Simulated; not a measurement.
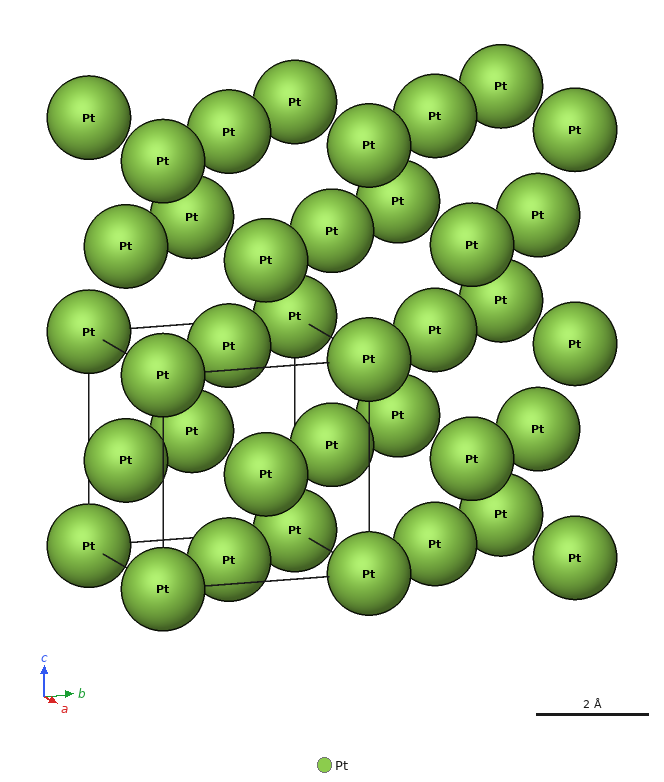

The input geometry (spheres-only view of the cell 4 times as large as that of the calculation, set on its symmetry axes, repeated 1 × 2 × 2, seen slightly off an axis).

# Single-point calculation of Pt

- system: Pt (1 atom in the cell)
- method: DFT, LDA, plane waves, PAW, no spin polarisation

The structure derives from an entry of the Crystallography Open Database. Some settings of this run were made unusual or wrong on purpose.

**Input**
```yaml
crystal:
  lattice:
    - [0.0, 1.956, 1.956]
    - [1.956, 0.0, 1.956]
    - [1.956, 1.956, 0.0]
  atoms:
    - { symbol: Pt, position: [0.0, 0.0, 0.0] }
hamiltonian:
  xc: lda
  pseudopotentials: { kind: paw }
basis:
  ecutwfc: 300
kpoints:
  mp_grid: { grid: [13, 13, 13] }
scf:
  occupations: { method: fermi_dirac, width: 0.05 }
  lower_state_search: "off"
  max_iter: 80
output:
  forces: true
  stress: true
```

Hardware: 2 threads of Intel Xeon (Granite Rapids), 12 GiB of memory available, shared host.

Launch command:
```bash
dft run input.yaml --threads 2 --pin off --max-ram 5120MiB --backend cpu --events-out ev --progress --plain --runs-dir out
```

**Log**
```
Warning: basis.ecutwfc = 300 eV is below the records' recommended 420 eV, and the density's cutoff is lower with it unless basis.ecutrho_ratio is high enough to keep the records' density cutoff: compare with a run at a higher cutoff
Engine: dft, x86_64-unknown-linux-gnu
Pseudopotentials: kind: paw
Pseudopotential: Pt, paw, valence charge 18, recommended cutoff 420 eV (normal), Pt.paw
Functional definition: SPW92
  exchange = slater_x
  correlation = pw_c
Crystal: 1 atoms, lattice volume = 14.967 Å³
Basis set: ecut = 300 eV, 169 PW (Γ)
Bands: 13, of which v1, the nominal top of the filled ones, is band 9 counted from 1 (8 counted from 0)
Symmetry: 48 space group operations
Space group: Fm-3m (ITA 225), of the structure as read, at distance tolerance 2.5e-5 Å
k-points: 84 of 2197
Non-local potential: Pt, projectors of the file, l = 0: 3, l = 1: 2, l = 2: 2, l = 3: 1
PAW form: soft (Blöchl's): semilocal exchange-correlation on the pseudo side does not see the compensation charge
PAW frozen core: Pt, regenerated for the run's functional, and the local potential with it (the file was generated under x = pbe(κ = 0.804, μ = 0.2195149727645171), c = pbe(β = 0.06672455060314922))
PAW one-centre angular grid: Pt, 590 points (default); XC on 64 Gauss nodes
Initial density: superposition of atomic densities (neutral atoms: chi_scale 0, normalization atom), corrected by the library's trained network
Initial wavefunctions: pseudopotential atomic-orbital guess
Functional: x = slater, c = lda
SCF iter   1: F=—  HF=-12244.843101 eV  |F-HF|=—  |Δ(HF+E_count)|=         —  Δρ=1.03e-2  dr2=9.25e-3  ethr=1.77e-3  ⟨swp⟩=4.9  Hψ=5471  notcnv=0
preconditioner: auto → none  [metal: Δε(μ)=0.014 eV  Ē_g=14.224 eV  σ=0.050 eV  W_gap=0.07  n_scr=8 (ndim 8)  ℏωp=30.4 eV  f_vac=0.000  D(μ)=2.23/eV (n_scr^D=26)  sad-step TF]
SCF iter   2: F=—  HF=-12244.839916 eV  |F-HF|=—  |Δ(HF+E_count)|=   3.18e-3  Δρ=4.27e-3  dr2=1.25e-3  ethr=5.14e-5  ⟨swp⟩=2.5  Hψ=2204  notcnv=0
SCF iter   3: F=—  HF=-12244.839575 eV  |F-HF|=—  |Δ(HF+E_count)|=   3.41e-4  Δρ=6.71e-4  dr2=2.06e-5  ethr=6.92e-6  ⟨swp⟩=2.4  Hψ=1726  notcnv=0
SCF iter   4: F=—  HF=-12244.839594 eV  |F-HF|=—  |Δ(HF+E_count)|=   1.93e-5  Δρ=1.25e-4  dr2=2.08e-6  ethr=1.14e-7  ⟨swp⟩=2.1  Hψ=1789  notcnv=0
iter 5 did not close the SCF: its close was put off for the readings that it lacked (scf_convergence_deferred on its scf_iter line)
SCF iter   5: F=-12244.839593 eV  HF=-12244.839593 eV  |F-HF|=3.77e-8  |Δ(HF+E_count)|=   6.35e-7  Δρ=2.32e-5  dr2=5.92e-8  ethr=1.16e-8  ⟨swp⟩=2.4  Hψ=1503  notcnv=0
SCF iter   6: F=-12244.839593 eV  HF=-12244.839593 eV  |F-HF|=1.09e-10  |Δ(HF+E_count)|=   1.68e-8  Δρ=1.36e-6  dr2=2.00e-10  ethr=3.29e-10  ⟨swp⟩=2.0  Hψ=3374  notcnv=0
SCF 1 converged in 6 iterations: F = -12244.839593 eV  dr2 = 2.00e-10
  greatest PAW one-centre occupation: 0.999 electrons in one spin orbital (limit 2), on the Pt atom at site 0 (counted from 0), in its partial waves of l = 0
SCF converged after 6 iterations
Free energy (F): -12244.839593 eV
Harris-Foulkes:  -12244.839593 eV  (|F-HF|=1.09e-10)
Internal energy: -12244.821683 eV  (E = F + TS)
E sigma→0 (E₀):  -12244.830638 eV
Entropy (-TS):   -0.017910 eV (-17.910 meV/atom)
Fermi energy:    23.254647 eV
--- Per-component energies (eV) ---
  E_band       = -132.557590
  E_kinetic    = 640.328029
  E_local      = -1456.894235  (includes V_loc(G=0)·N_el)
  E_nonlocal   = 204.742000
  E_hartree    = 538.380673
  E_xc         = -261.016858
  E_vxc        = -303.563275  (∫ρ·V_xc dr)
  E_paw        = -9176.852146  (= ΣΔE_a)
  E_vpaw       = -293.932217  (= ΣTr[D̂ρ^β])
  E_aug_tail   = 0.000126  (compensation charges beyond the density's cutoff)
  E_ewald      = -2733.973141
  E_core_change = 0.463869  (= ΣΔE_core)
  E_smearing   = -0.017910  (= −TS)
  E_closure    = 0.000000  (closes the sum)
  Σ components = -12244.839593   (vs F -12244.839593, Δ=0.00e0)
--- Forces (eV/Å), atoms counted from 1 ---
  atom   1  Pt     0.00000000    -0.00000000    -0.00000000
  max |Σ_I F_I| component: 1.97e-31 eV/Å
--- Stress (GPa, compression-positive) ---
       -4.453768       0.000000       0.000000
        0.000000      -4.453768      -0.000000
        0.000000       0.000000      -4.453768
  P = ⅓ Tr σ = -4.4538 GPa (-44.538 kbar)
```

**Outcome**

| quantity | value |
| --- | --- |
| outcome | converged |
| space group (tolerance 0.01 Å) | Fm-3m (225) |
| electrons treated | 18 |
| free energy | −12244.8396 eV |
| Fermi energy | 23.255 eV |
| pressure | −4.45 GPa |
| largest force (length of the vector) | under 0.001 eV/Å |
| peak memory | 0.34 GiB |

**Diagnosis**

Some settings of this run were drawn to be unusual or wrong. It converged; results that depend on the unusual settings are not reference values. Warnings of the run: the cutoff is below the recommended one.

Timing: the run behind this took 0.32 s on 2 threads of Intel Xeon 6975P-C (Granite Rapids). The machine was shared, and the program was a development build.
